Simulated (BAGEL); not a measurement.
# HF/6-31G(d) (density fitting with cc-pvqz-jkfit, spherical functions) run of SeO2 (selenium dioxide)

What is the vertical singlet–triplet gap of SeO2 (selenium dioxide) at HF/6-31G* (density fitting with cc-pvqz-jkfit, spherical functions)? 

The calculation is run with BAGEL 1.2.2.

6 further runs of the same task are left out: 2 that didn't finish, 4 set aside as unsound or not needed.

**Measured values to compare with.**

From NIST CCCBDB, for the gas: dipole moment 2.62 D.

The results are compared with them further down.

## Step 1: The structure to begin with

The species is SeO2 (3 atoms), meant as a singlet with charge 0. As SMILES, `O=[Se]=O`. Geometry: relaxed at PBE0-D4/def2-TZVP.

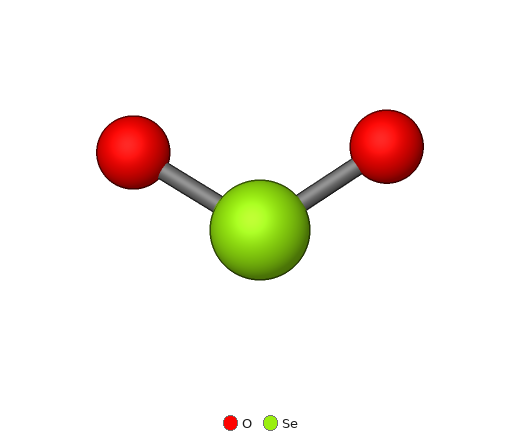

Viewed from a chosen angle; oxygen red, selenium green.

## Step 2: A single-point energy at HF/6-31G(d) (density fitting with cc-pvqz-jkfit, spherical functions)

Input file input.json:

```json
{ "bagel" : [

{
  "title" : "molecule",
  "basis" : "6-31gs.json",
  "df_basis" : "cc-pvqz-jkfit",
  "angstrom" : "true",
  "geometry" : [
    { "atom" : "O", "xyz" : [    0.450000,   -1.291360,    0.094840 ] },
    { "atom" : "Se", "xyz" : [   -0.515880,   -0.067700,   -0.261270 ] },
    { "atom" : "O", "xyz" : [    0.065880,    1.359070,    0.166440 ] }
  ]
},
{ "title" : "hf" },
{ "title" : "print", "file" : "orbitals.molden", "orbitals" : "true" }

]}
```

The basis set 6-31G* is read from a file made from the Basis Set Exchange's data (not shown).

On the command line:

```bash
$ BAGEL_NUM_THREADS=1 BAGEL input.json > input.out
```

Log:

```text
* using 1 threads per process

  ===============================================================
  ===============================================================

  *** Geometry ***

  { "atom" : "O", "xyz" : [      0.850377,     -2.440317,      0.179222 ] },
  { "atom" : "Se", "xyz" : [     -0.974872,     -0.127934,     -0.493729 ] },
  { "atom" : "O", "xyz" : [      0.124495,      2.568270,      0.314526 ] },

  Number of auxiliary basis functions:      430

  Since a DF basis is specified, we compute 2- and 3-index integrals:
    o Being stored without compression. Storage requirement is 0.012 GB

  Number of basis functions:       60
  Number of electrons      :       50

    * METHOD: MOLECULE                             0.14

  *** RHF ***

  === Nuclear Repulsion ===
   192.6648030397

      * DIIS with orbital gradients will be used.

  === RHF iteration (6-31gs.json) ===
      0      -2548.79345005          0.03353274           0.03
      1      -2548.84171481          0.03271975           0.03
      2      -2549.13095450          0.00163268           0.03
      3      -2549.13247228          0.00074038           0.03
      4      -2549.13278237          0.00023637           0.03
      5      -2549.13284041          0.00006712           0.03
      6      -2549.13284489          0.00001588           0.03
      7      -2549.13284510          0.00000294           0.03
      8      -2549.13284510          0.00000219           0.03
      9      -2549.13284510          0.00000037           0.03
     10      -2549.13284510          0.00000026           0.03
     11      -2549.13284510          0.00000008           0.03
     12      -2549.13284510          0.00000003           0.03
     13      -2549.13284510          0.00000001           0.03
    * SCF iteration converged.

    * Permanent dipole moment:
           (    1.199389,     0.157395,     0.607443) a.u.

    * METHOD: HF                                   0.56

    * METHOD: PRINT                                0.01

  ===============================================================
```

It took 0.87 s on 1 thread of Arm Neoverse V2, shared host; peak memory 0.082 GiB.

## Step 3: The triplet

Input file calc.json:

```json
{ "bagel": [

{
  "title": "molecule",
  "basis": "6-31gs.json",
  "df_basis": "cc-pvqz-jkfit",
  "angstrom": true,
  "geometry": [
    { "atom": "O", "xyz": [       0.450000,      -1.291360,       0.094840 ] },
    { "atom": "Se", "xyz": [      -0.515880,      -0.067700,      -0.261270 ] },
    { "atom": "O", "xyz": [       0.065880,       1.359070,       0.166440 ] }
  ]
},

{
  "title": "uhf",
  "nopen": 2
},

{
  "title": "print",
  "file": "orbitals.molden",
  "orbitals": true
}

]}
```

The basis set 6-31G* is read from a file made from the Basis Set Exchange's data (not shown).

On the command line:

```bash
$ BAGEL_NUM_THREADS=1 BAGEL calc.json > calc.out
```

Log:

```text
* using 1 threads per process

  ===============================================================
  ===============================================================

  *** Geometry ***

  { "atom" : "O", "xyz" : [      0.850377,     -2.440317,      0.179222 ] },
  { "atom" : "Se", "xyz" : [     -0.974872,     -0.127934,     -0.493729 ] },
  { "atom" : "O", "xyz" : [      0.124495,      2.568270,      0.314526 ] },

  Number of auxiliary basis functions:      430

  Since a DF basis is specified, we compute 2- and 3-index integrals:
    o Being stored without compression. Storage requirement is 0.012 GB

  Number of basis functions:       60
  Number of electrons      :       50

    * METHOD: MOLECULE                             0.14

  *** Open-shell HF ***

  === Nuclear Repulsion ===
   192.6648030397

      * DIIS with orbital gradients will be used.

  === UHF iteration (6-31gs.json) ===
      0      -2548.76546451          0.05652496           0.07
      1      -2548.85401024          0.05241319           0.06
      2      -2548.92737954          0.04316505           0.07
      3      -2549.06774160          0.00180045           0.06
      4      -2549.07082370          0.00122826           0.07
      5      -2549.07253156          0.00089815           0.06
      6      -2549.07404409          0.00050143           0.06
      7      -2549.07436332          0.00023595           0.06
      8      -2549.07442347          0.00010728           0.06
      9      -2549.07443639          0.00003819           0.06
     10      -2549.07443809          0.00001472           0.06
     11      -2549.07443830          0.00000745           0.06
     12      -2549.07443837          0.00000400           0.07
     13      -2549.07443839          0.00000203           0.06
     14      -2549.07443840          0.00000116           0.06
     15      -2549.07443840          0.00000107           0.06
     16      -2549.07443840          0.00000101           0.06
     17      -2549.07443840          0.00000110           0.06
     18      -2549.07443840          0.00000093           0.06
     19      -2549.07443840          0.00000081           0.06
     20      -2549.07443840          0.00000044           0.06
     21      -2549.07443840          0.00000035           0.06
     22      -2549.07443840          0.00000022           0.07
     23      -2549.07443840          0.00000020           0.07
     24      -2549.07443840          0.00000013           0.07
     25      -2549.07443840          0.00000009           0.07
     26      -2549.07443840          0.00000007           0.06
     27      -2549.07443840          0.00000003           0.07
     28      -2549.07443840          0.00000002           0.07
     29      -2549.07443840          0.00000001           0.07
     30      -2549.07443840          0.00000001           0.07
    * SCF iteration converged.

    * S^2 (UHF) is 2.1233

    * Permanent dipole moment:
           (    0.800047,     0.104980,     0.405191) a.u.

    * METHOD: UHF                                  2.14

    * METHOD: PRINT                                0.01

  ===============================================================
```

It took 2.5 s on 1 thread of Arm Neoverse V2, shared host; peak memory 0.14 GiB.

## Step 4: Summary of results

Level: HF/6-31G* (density fitting with cc-pvqz-jkfit, spherical functions).

```
                                        quantity           value
                           singlet: total energy  -2549.13285 Eh
                          singlet: dipole moment          3.44 D
                            singlet: HOMO energy       -12.77 eV
                            singlet: LUMO energy        -0.52 eV
                          singlet: HOMO–LUMO gap        12.25 eV
                           triplet: total energy  -2549.07444 Eh
                          triplet: dipole moment          2.30 D
                                   triplet: ⟨S²⟩           2.123
vertical energy of the triplet above the singlet        1.589 eV
```

In words: At this shape the triplet lies 1.59 eV (37 kcal/mol) above the singlet. At HF/6-31G*: The measured dipole moment is 2.62 D (NIST CCCBDB); the computed value is 0.82 D (31 %) too high. ⟨S²⟩ (triplet) is 2.12 where a pure triplet has 2.00: the reference is spin-contaminated.
